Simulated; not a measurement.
# Second-order quadrupolar lines: ¹⁷O in ZnH₂O₂

ZnH₂O₂ (space group P3̄m1, No. 164). The field gradients at the nuclei come from a PBEsol calculation by the program. ¹⁷O has spin 5/2. Drawn is its central transition under fast spinning, to second order in the quadrupolar coupling, with 2.6 ppm of broadening; dotted lines mark the isotropic shift.

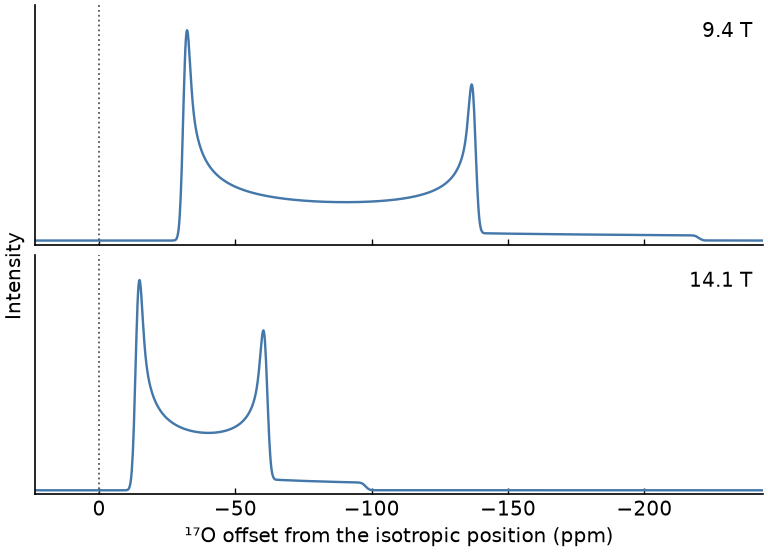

| site | neighbours | atoms in the computed cell | C_Q (MHz) | η |
| --- | --- | --- | --- | --- |
| O | the oxygen of a hydroxyl group | 2 | 6.57 | 0.00 |

One site gives one such line: its steps and horns come from crystallites in all orientations, not from several sites. The second-order effect pulls the line to the right of its isotropic position, the centre of gravity of O by 88.0 ppm at 9.4 T and by 39.1 ppm at 14.1 T. In ppm it falls with the square of the field, so the width shrinks by the same factor, 2.2. Whether ZnH₂O₂ takes this structure at room conditions isn't tested here.

The run (SCF and fields at the nuclei, PBEsol, ZnH2O2, 5 atoms, k-mesh 10×10×6, cutoff 420 eV) took 1.5 s on 4 threads of Intel Xeon Platinum 8259CL at 2.50GHz (Skylake/Cascade Lake), shared host.
